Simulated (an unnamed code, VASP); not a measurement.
# BaTiO3 in two plane-wave programs

Wanted: the spread between two codes on one cell, functional and k mesh.

Program: the unnamed code. Level of theory: plane waves, with VASP 6.6.1 beside it; single point at PBEsol and single point at r2SCAN. Results are calculated unless marked as measured.

## 1. Set-up

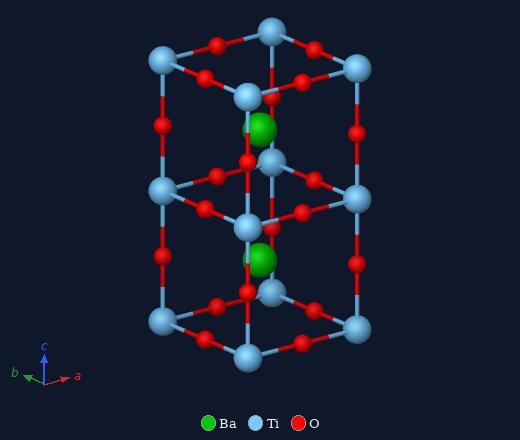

Start, viewed from a free direction; barium green, titanium blue, oxygen red. 1×1×2 cells are drawn. Some periodic images of atoms are drawn too.

As a file:

```xyz
5
Lattice="4.0094 0.0000 0.0000 0.0000 4.0094 0.0000 0.0000 0.0000 4.0094" Properties=species:S:1:pos:R:3 pbc="T T T"
Ba    2.0047    2.0047    2.0047
Ti    0.0000    0.0000    0.0000
O     0.0000    0.0000    2.0047
O     0.0000    2.0047    0.0000
O     2.0047    0.0000    0.0000
```

## 2. VASP: single point, PBEsol

With cell and atoms fixed, the geometry can't cause a difference; cores, projectors, grids and the points listed under the comparison can.

Lines of VASP's logs that name or quote its potential files are left out.

INCAR

```
SYSTEM = BaTiO3
PREC = Accurate
ENCUT = 520
EDIFF = 1E-05
NELM = 100
ISMEAR = 0
SIGMA = 0.05
LREAL = .FALSE.
ALGO = Normal
GGA = PS
NBANDS = 26
LASPH = .TRUE.
LORBIT = 11
LWAVE = .FALSE.
LCHARG = .FALSE.
KPAR = 8
```

POSCAR

```
BaTiO3
1.0
    4.0094400000      0.0000000000      0.0000000000
    0.0000000000      4.0094400000      0.0000000000
    0.0000000000      0.0000000000      4.0094400000
Ba Ti O
1 1 3
Direct
    0.5000000000      0.5000000000      0.5000000000
    0.0000000000      0.0000000000      0.0000000000
    0.0000000000      0.0000000000      0.5000000000
    0.0000000000      0.5000000000      0.0000000000
    0.5000000000      0.0000000000      0.0000000000
```

KPOINTS

```
Automatic mesh
0
Gamma
6 6 6
0 0 0
```

PAW data sets: Ba_sv, Ti_sv and O (PBE family, release 64).

Command:

```sh
> mpirun -np 8 vasp_std
```

Numbers of over 12 decimals in the logs are rounded to 6 here.

The program printed:

```text
[banner, memory and clock lines left out]
running    8 mpi-ranks, on    1 nodes
 distrk:  each k-point on    1 cores,    8 groups
 distr:  one band on    1 cores,    1 groups

 POSCAR found type information on POSCAR BaTiO
 POSCAR found :  3 types and       5 ions
|                                                                             |
|           W    W    AA    RRRRR   N    N  II  N    N   GGGG   !!!           |
|           W    W   A  A   R    R  NN   N  II  NN   N  G    G  !!!           |
|           W    W  A    A  R    R  N N  N  II  N N  N  G       !!!           |
|           W WW W  AAAAAA  RRRRR   N  N N  II  N  N N  G  GGG   !            |
|           WW  WW  A    A  R   R   N   NN  II  N   NN  G    G                |
|           W    W  A    A  R    R  N    N  II  N    N   GGGG   !!!           |
|                                                                             |
|     For optimal performance we recommend to set                             |
|       NCORE = 2 up to number-of-cores-per-socket                            |
|     NCORE specifies how many cores store one orbital (NPAR=cpu/NCORE).      |
|     This setting can greatly improve the performance of VASP for DFT.       |
|     The default, NCORE=1 might be grossly inefficient on modern             |
|     multi-core architectures or massively parallel machines. Do your        |
|     Unfortunately you need to use the default for GW and RPA                |
|     calculations (for HF NCORE is supported but not extensively tested      |
|     yet).                                                                   |
|                                                                             |

|                                                                             |
|               ----> ADVICE to this user running VASP <----                  |
|                                                                             |
|     You enforced a specific xc type in the INCAR file but a different       |
|     [... a line on the potential file left out ...]
|     I HOPE YOU KNOW WHAT YOU ARE DOING!                                     |
|                                                                             |

 LDA part: xc-table for (Slater+PW92), standard interpolation
 POSCAR, INCAR and KPOINTS ok, starting setup
 FFT: planning ... GRIDC
 FFT: planning ... GRID_SOFT
 FFT: planning ... GRID
 WAVECAR not read
 entering main loop
       N       E                     dE             d eps       ncg     rms          rms(c)
DAV:   1     0.424706705799E+03    0.42471E+03   -0.20580E+04  1040   0.163E+03
DAV:   2    -0.101427411796E+02   -0.43485E+03   -0.42069E+03  1244   0.439E+02
DAV:   3    -0.503179150517E+02   -0.40175E+02   -0.38021E+02  1266   0.136E+02
DAV:   4    -0.523075363194E+02   -0.19896E+01   -0.19870E+01  1600   0.272E+01
DAV:   5    -0.523463090154E+02   -0.38773E-01   -0.38758E-01  1402   0.358E+00    0.224E+01
DAV:   6    -0.422290424124E+02    0.10117E+02   -0.61987E+01  1522   0.693E+01    0.981E+00
DAV:   7    -0.421356325337E+02    0.93410E-01   -0.96662E+00  1364   0.221E+01    0.637E+00
DAV:   8    -0.419678149211E+02    0.16782E+00   -0.11261E+00  1280   0.985E+00    0.246E+00
DAV:   9    -0.419845126247E+02   -0.16698E-01   -0.22552E-01  1320   0.294E+00    0.111E+00
DAV:  10    -0.419745444928E+02    0.99681E-02   -0.93848E-02  1352   0.248E+00    0.609E-01
DAV:  11    -0.419705008332E+02    0.40437E-02   -0.26125E-02  1568   0.129E+00    0.156E-01
DAV:  12    -0.419701090989E+02    0.39173E-03   -0.30067E-03  1308   0.536E-01    0.671E-02
DAV:  13    -0.419701329765E+02   -0.23878E-04   -0.17340E-04  1382   0.104E-01    0.472E-02
DAV:  14    -0.419700953780E+02    0.37599E-04   -0.15475E-04  1168   0.662E-02    0.845E-03
DAV:  15    -0.419700958088E+02   -0.43081E-06   -0.45891E-06   660   0.167E-02
   1 F= -.41970096E+02 E0= -.41970096E+02  d E =-.130915E-13
```

OUTCAR, selected parts (step 2):

```text
ion  position               nearest neighbor table
   1  0.500  0.500  0.500-   3 2.84   4 2.84   5 2.84   4 2.84   5 2.84   3 2.84   5 2.84   5 2.84
                             3 2.84   4 2.84   4 2.84   3 2.84   2 3.47   2 3.47   2 3.47   2 3.47
   2  0.000  0.000  0.000-   3 2.00   4 2.00   5 2.00   3 2.00   4 2.00   5 2.00   1 3.47   1 3.47
                             1 3.47   1 3.47   1 3.47   1 3.47   1 3.47   1 3.47
   3  0.000  0.000  0.500-   2 2.00   2 2.00   1 2.84   1 2.84   1 2.84   1 2.84
   4  0.000  0.500  0.000-   2 2.00   2 2.00   1 2.84   1 2.84   1 2.84   1 2.84
   5  0.500  0.000  0.000-   2 2.00   2 2.00   1 2.84   1 2.84   1 2.84   1 2.84

  LATTYP: Found a simple cubic cell.
 ALAT       =     4.0094400000

 Subroutine GETGRP returns: Found 48 space group operations
 (whereof 48 operations were pure point group operations)

The static configuration has the point symmetry O_h .

 Found     20 irreducible k-points:

   k-points           NKPTS =     20   k-points in BZ     NKDIM =     20   number of bands    NBANDS=     26

   dimension x,y,z NGX =    30 NGY =   30 NGZ =   30
   dimension x,y,z NGXF=    60 NGYF=   60 NGZF=   60

   ENCUT  =  520.0 eV  38.22 Ry    6.18 a.u.   7.45  7.45  7.45*2*pi/ulx,y,z

   NELECT =      40.0000    total number of electrons

 k-points in reciprocal lattice and weights: Automatic mesh
   0.00000000  0.00000000  0.00000000       0.005
   0.16666667  0.00000000  0.00000000       0.028
   0.33333333  0.00000000  0.00000000       0.028
   0.50000000  0.00000000  0.00000000       0.014
   0.16666667  0.16666667  0.00000000       0.056
   0.33333333  0.16666667  0.00000000       0.111
   0.50000000  0.16666667  0.00000000       0.056
   0.33333333  0.33333333  0.00000000       0.056
   0.50000000  0.33333333  0.00000000       0.056
[...]
0.50000000  0.50000000  0.33333333       0.028
   0.50000000  0.50000000  0.50000000       0.005

 average (electrostatic) potential at core
       1 -32.8211       2 -76.8778       3 -69.7266       4 -69.7266       5 -69.7266

 E-fermi :   3.8968

 k-point     1 :       0.0000    0.0000    0.0000
  band No.  band energies     occupation
    ...
     16       2.5499      2.00000
     17       2.5499      2.00000
     18       3.5018      2.00000
     19       3.5018      2.00000
     20       3.5018      2.00000
     21       5.3383      0.00000
     22       5.3383      0.00000
     23       5.3383      0.00000
     24       7.5489      0.00000
     25       7.5489      0.00000
    ...

 k-point     2 :       0.1667    0.0000    0.0000
  band No.  band energies     occupation
    ...
     16       2.2545      2.00000
     17       2.3038      2.00000
     18       2.8651      2.00000
     19       3.3153      2.00000
     20       3.3153      2.00000
     21       5.3778      0.00000
     22       5.8725      0.00000
     23       5.8725      0.00000
     24       7.5511      0.00000
     25       8.2334      0.00000
    ...

 k-point     3 :       0.3333    0.0000    0.0000
  band No.  band energies     occupation
    ...
     16       1.9009      2.00000
     17       1.9009      2.00000
     18       1.9977      2.00000
     19       3.0424      2.00000
     20       3.0424      2.00000
     21       5.4597      0.00000
     22       6.7281      0.00000
     23       6.7281      0.00000
     24       7.5546      0.00000
     25       9.1805      0.00000
    ...

  Total       -1.3025316     -1.3025316     -1.3025316      0.0000000      0.0000000     -0.0000000
  in kB      -32.3778265    -32.3778265    -32.3778265      0.0000000      0.0000000     -0.0000000
  external PRESSURE =     -32.3778265 kB  Pullay stress =       0.0000000 kB

  energy-cutoff  :      520.00
  volume of cell :       64.45
      direct lattice vectors                 reciprocal lattice vectors
     4.009440000  0.000000000  0.000000000     0.249411389  0.000000000  0.000000000
     0.000000000  4.009440000  0.000000000     0.000000000  0.249411389  0.000000000
     0.000000000  0.000000000  4.009440000     0.000000000  0.000000000  0.249411389

 POSITION                                       TOTAL-FORCE (eV/Angst)
 -----------------------------------------------------------------------------------
      2.00472      2.00472      2.00472         0.000000      0.000000      0.000000
      0.00000      0.00000      0.00000         0.000000      0.000000      0.000000
      0.00000      0.00000      2.00472         0.000000      0.000000      0.000000
      0.00000      2.00472      0.00000         0.000000      0.000000      0.000000
      2.00472      0.00000      0.00000         0.000000      0.000000      0.000000
 -----------------------------------------------------------------------------------
    total drift:                                0.000000     -0.000000      0.000000

  FREE ENERGIE OF THE ION-ELECTRON SYSTEM (eV)
  ---------------------------------------------------
  free  energy   TOTEN  =       -41.9700958088 eV

  energy  without entropy=      -41.9700958088  energy(sigma->0) =      -41.97009581

 total charge
# of ion       s       p       d       tot
------------------------------------------
    1        2.003   5.633   0.333   7.969
    2        2.211   6.271   1.702  10.183
    3        1.559   3.443   0.000   5.002
    4        1.559   3.443   0.000   5.002
    5        1.559   3.443   0.000   5.002
--------------------------------------------------
tot          8.889  22.233   2.035  33.158

[... 3 further parts left out ...]
```

The run ends at a pressure of -3.24 GPa.

## 3. The unnamed code: single point, PBEsol

The unnamed code runs on its default PAW (the set named soft_2) files.

The same cell, functional, mesh and smearing now go to the unnamed code, which takes its cutoff from its data sets.

input.yaml

```yaml
crystal:
  lattice:
    - [4.00944, 0.0, 0.0]
    - [0.0, 4.00944, 0.0]
    - [0.0, 0.0, 4.00944]
  atoms:
    - { symbol: Ba, position: [0.5, 0.5, 0.5] }
    - { symbol: Ti, position: [0.0, 0.0, 0.0] }
    - { symbol: O, position: [0.0, 0.0, 0.5] }
    - { symbol: O, position: [0.0, 0.5, 0.0] }
    - { symbol: O, position: [0.5, 0.0, 0.0] }
hamiltonian:
  xc: pbesol
  pseudopotentials: { kind: paw }
kpoints:
  mp_grid: { grid: [6, 6, 6] }
scf:
  occupations: { method: gaussian, width: 0.05 }
  n_extra_bands: 5
output:
  forces: true
  stress: true
  eigenvalues: true
```

Command:

```sh
> dft run input.yaml --threads 2 --pin off --max-ram 4608MiB --backend cpu --events-out ev --progress --plain --runs-dir out
```

The program printed:

```text
scf.n_extra_bands = 5 over 20 filled bands (N_el = 40.0): the run solves 25 bands
Engine: dft, aarch64-unknown-linux-gnu
Pseudopotentials: kind: paw
Pseudopotential: Ba, paw, valence charge 10, recommended cutoff 420 eV (normal), Ba.paw
Pseudopotential: Ti, paw, valence charge 12, recommended cutoff 420 eV (normal), Ti.paw
Pseudopotential: O, paw, valence charge 6, recommended cutoff 420 eV (normal), O.paw
Functional definition: PBEsol
  exchange = pbesol_x
  correlation = pbesol_c
Crystal: 5 atoms, lattice volume = 64.454 Å³
Basis set: ecut = 420 eV, 1237 PW (Γ), exchange–correlation on 54×54×54 points (8 copies of the dense FFT grid, shifted against one another)
Bands: 25, of which v1, the nominal top of the filled ones, is band 20 counted from 1 (19 counted from 0)
Symmetry: 48 space group operations
Space group: Pm-3m (ITA 221), of the structure as read, at distance tolerance 4.0e-5 Å
k-points: 20 of 216
Non-local potential: Ba, projectors of the file, l = 0: 3, l = 1: 2, l = 2: 2, l = 3: 2
Non-local potential: Ti, projectors of the file, l = 0: 3, l = 1: 2, l = 2: 3, l = 3: 1
Non-local potential: O, projectors of the file, l = 0: 2, l = 1: 2, l = 2: 1
PAW form: soft (Blöchl's): semilocal exchange-correlation on the pseudo side does not see the compensation charge
PAW frozen core: Ba, regenerated for the run's functional, and the local potential with it (the file was generated under x = pbe(κ = 0.804, μ = 0.219515), c = pbe(β = 0.066725))
PAW frozen core: Ti, regenerated for the run's functional, and the local potential with it (the file was generated under x = pbe(κ = 0.804, μ = 0.219515), c = pbe(β = 0.066725))
PAW frozen core: O, regenerated for the run's functional, and the local potential with it (the file was generated under x = pbe(κ = 0.804, μ = 0.219515), c = pbe(β = 0.066725))
PAW one-centre angular grid: Ba, 194 points (default); XC on 64 Gauss nodes
PAW one-centre angular grid: Ti, 590 points (default); XC on 64 Gauss nodes
PAW one-centre angular grid: O, 110 points (default); XC on 64 Gauss nodes
Initial density: superposition of atomic densities (neutral atoms: chi_scale 0, normalization atom), corrected by the library's trained network
Initial wavefunctions: pseudopotential atomic-orbital guess
Functional: x = pbesol(κ = 0.804, μ = 0.123457), c = pbesol(β = 0.046)
SCF iter   1: F=—  HF=-10027.466123 eV  |F-HF|=—  |Δ(HF+E_count)|=         —  Δρ=1.70e-2  dr2=1.63e-1  ethr=1.77e-3  ⟨swp⟩=6.2  Hψ=2472  notcnv=0
preconditioner: auto → Resta (q_TF=auto, 2.520 Å⁻¹)  ε∞=6.0  [insulator: Δε(μ)=1.564 eV  Ē_g=11.748 eV  σ=0.050 eV  W_gap=1.00  n_scr=18 (ndim 8)  ℏωp=26.2 eV  f_vac=0.000  D(μ)=0.00/eV (n_scr^D=0)  ε∞_Penn≈6.0]
SCF iter   2: F=—  HF=-10027.433237 eV  |F-HF|=—  |Δ(HF+E_count)|=   3.29e-2  Δρ=4.41e-3  dr2=1.51e-2  ethr=4.07e-4  ⟨swp⟩=2.3  Hψ=910  notcnv=0  defer=19
SCF iter   3: F=—  HF=-10027.431520 eV  |F-HF|=—  |Δ(HF+E_count)|=   1.72e-3  Δρ=1.48e-3  dr2=1.72e-3  ethr=3.78e-5  ⟨swp⟩=2.2  Hψ=681  notcnv=0  defer=20
SCF iter   4: F=—  HF=-10027.431308 eV  |F-HF|=—  |Δ(HF+E_count)|=   2.11e-4  Δρ=1.51e-4  dr2=1.42e-5  ethr=4.31e-6  ⟨swp⟩=2.0  Hψ=657  notcnv=0  defer=20
SCF iter   5: F=—  HF=-10027.431600 eV  |F-HF|=—  |Δ(HF+E_count)|=   2.92e-4  Δρ=3.71e-5  dr2=7.38e-7  ethr=3.55e-8  ⟨swp⟩=2.0  Hψ=863  notcnv=0  defer=20
SCF iter   6: F=-10027.431600 eV  HF=-10027.431600 eV  |F-HF|=7.85e-9  |Δ(HF+E_count)|=   1.01e-7  Δρ=6.54e-6  dr2=2.23e-8  ethr=2.50e-10  ⟨swp⟩=10.0  Hψ=2764  notcnv=0
SCF 1 converged in 6 iterations: F = -10027.431600 eV  dr2 = 2.23e-8
  greatest PAW one-centre occupation: 0.999 electrons in one spin orbital (limit 2), on the Ti atom at site 1 (counted from 0), in its partial waves of l = 0
SCF converged after 6 iterations
Free energy (F): -10027.431600 eV
Harris-Foulkes:  -10027.431600 eV  (|F-HF|=7.85e-9)
Internal energy: -10027.431600 eV  (E = F + TS)
E sigma→0 (E₀):  -10027.431600 eV
Fermi energy:    10.962323 eV
--- Per-component energies (eV) ---
  E_band       = -147.110627
  E_kinetic    = 965.736027
  E_local      = -2096.241133  (includes V_loc(G=0)·N_el)
  E_nonlocal   = 206.691821
  E_hartree    = 814.075153
  E_xc         = -485.740357
  E_vxc        = -542.418124  (∫ρ·V_xc dr)
  E_paw        = -6616.369014  (= ΣΔE_a)
  E_vpaw       = -309.041560  (= ΣTr[D̂ρ^β])
  E_aug_tail   = 0.007302  (compensation charges beyond the density's cutoff)
  E_ewald      = -2815.988081
  E_core_change = 0.396681  (= ΣΔE_core)
  E_smearing   = -0.000000  (= −TS)
  E_closure    = -0.000000  (closes the sum)
  Σ components = -10027.431600   (vs F -10027.431600, Δ=0.00e0)
--- Forces (eV/Å), atoms counted from 1 ---
  atom   1  Ba     0.00000000     0.00000000     0.00000000
  atom   2  Ti    -0.00000000     0.00000000     0.00000000
  atom   3  O      0.00000000     0.00000000    -0.00000000
  atom   4  O      0.00000000     0.00000000    -0.00000000
  atom   5  O      0.00000000    -0.00000000     0.00000000
  max |Σ_I F_I| component: 1.67e-29 eV/Å
--- Stress (GPa, compression-positive) ---
       -5.016839      -0.000000       0.000000
       -0.000000      -5.016839       0.000000
       -0.000000       0.000000      -5.016839
  P = ⅓ Tr σ = -5.0168 GPa (-50.168 kbar)
--- Band table (eV; the first three rows and the last of 20) ---
  k-point 0: bands = [... 16 lower, 8.9659, 9.9754, 9.9754, 9.9754, 11.8401, 11.8401, 11.8401, 14.0537, ... 1 higher]
  k-point 1: bands = [... 16 lower, 8.7452, 9.3431, 9.7893, 9.7893, 11.8722, 12.3636, 12.3636, 14.0551, ... 1 higher]
  k-point 2: bands = [... 16 lower, 8.3640, 8.4850, 9.5185, 9.5185, 11.9382, 13.2113, 13.2113, 14.0576, ... 1 higher]
  k-point 19: bands = [... 16 lower, 7.7307, 10.0846, 10.0846, 10.0846, 14.2754, 14.2754, 14.2754, 16.8068, ... 1 higher]
```

The job ended after 2.4 s (2 threads of Arm Neoverse N1, shared host; peak memory 0.33 GiB; 4.3 s of CPU time).

In the SCF lines HF is the Harris–Foulkes energy and dr2 the Hartree energy of the density residual, in eV; the loop may stop once dr2 is under the threshold and the program's other checks hold. Hψ counts applications of the Hamiltonian.

The run ends at a pressure of -5.02 GPa.

## 4. Differences

Known differences besides the PAW data sets themselves: the cutoff is 420 eV in the unnamed code and 520 eV in VASP; the unnamed code makes its cores anew for this functional, VASP keeps those of its PBE data sets. Total energies have different zeros and are not compared.

Both answers:

```
              quantity  unnamed  VASP  difference
        pressure (GPa)   -5.02  -3.24       -1.78
gap on the k mesh (eV)   1.756  1.687      +0.068
```

The unnamed code's pressure holds a Pulay correction of 0.59 GPa; VASP's holds none.

## 5. Looking for the cause

The difference is large enough to ask for its cause, so further runs change the set-up of one program at a time, as the table lists.

| run | difference in pressure (GPa) |
| --- | --- |
| as above | -1.8 |
| cores kept as stored, as VASP does, whose cores stay as stored | -1.7 |
| unnamed code's all-electron LAPW method | -1.8 |
| unnamed code's larger PAW set (cutoff 910 eV) | -1.8 |
| norm-conserving potentials (cutoff 1143 eV) | -2.1 |

Wall times of the further runs, in the table's order: the unnamed code 2.2 s, the unnamed code 35 s, the unnamed code 8.5 s and the unnamed code 11 s, on 2 threads of Arm Neoverse N1, shared host.

## 6. The unnamed code: single point, PBEsol

A single point gives forces, pressure and levels at one fixed geometry, so differences don't come from the geometry; what else differs is listed under the comparison. The cell compared in this pair holds 62.28 Å³, against 64.45 Å³ for the pair before.

The cell is a member of a volume series, scaled by 0.985 from a relaxed one, so a pressure remains.

input.yaml, as its differences from that of step 3:

```diff
@@ -2,5 +2,5 @@
   lattice:
-    - [4.00944, 0.0, 0.0]
-    - [0.0, 4.00944, 0.0]
-    - [0.0, 0.0, 4.00944]
+    - [3.96394275, 0.0, 0.0]
+    - [0.0, 3.96394275, 0.0]
+    - [0.0, 0.0, 3.96394275]
   atoms:
@@ -17,3 +17,3 @@
 scf:
-  occupations: { method: gaussian, width: 0.05 }
+  occupations: { method: gaussian, width: 0.03 }
   n_extra_bands: 5
@@ -23 +23,5 @@
   eigenvalues: true
+  write_density: true
+  write_potential: true
+  elf: true
+  volumetric_format: npy
```

The program printed:

```text
[...]
Crystal: 5 atoms, lattice volume = 62.285 Å³
Basis set: ecut = 420 eV, 1213 PW (Γ), exchange–correlation on 54×54×54 points (8 copies of the dense FFT grid, shifted against one another)
Bands: 25, of which v1, the nominal top of the filled ones, is band 20 counted from 1 (19 counted from 0)
Symmetry: 48 space group operations
[...]
k-points: 20 of 216
[...]
k-point 0: bands = [... 16 lower, 9.3963, 10.5030, 10.5030, 10.5030, 12.3986, 12.3986, 12.3986, 14.7850, ... 1 higher]
  k-point 1: bands = [... 16 lower, 9.1628, 9.8493, 10.3071, 10.3071, 12.4333, 12.9518, 12.9518, 14.7880, ... 1 higher]
  k-point 2: bands = [... 16 lower, 8.7921, 8.9569, 10.0197, 10.0197, 12.5051, 13.8510, 13.8510, 14.7916, ... 1 higher]
  k-point 19: bands = [... 16 lower, 8.2467, 10.5741, 10.5741, 10.5741, 14.9838, 14.9838, 14.9838, 17.4596, ... 1 higher]
[key lines of the parts left out:]
SCF converged after 6 iterations
Free energy (F): -10027.461393 eV
Fermi energy:    11.486311 eV
P = ⅓ Tr σ = 0.8130 GPa (8.130 kbar)
```

Wall time 3.2 s (2 threads); peak memory 0.34 GiB; 5.8 s of CPU time.

The run ends at a pressure of 0.81 GPa.

[end of part 1 of 2]

[Lines on the potential files, build, host, timing and source positions are cut from VASP's logs without a mark.]

[Logs are printed without paths, hosts, clocks, repeated set-up lines and the standing remarks that a program may print on its own settings, such as how far it seeks lower states.]

[Hosts, paths, dates, database ids (printed as entryN), source tags and the programs' standing remarks are cut or masked in the printed files.]
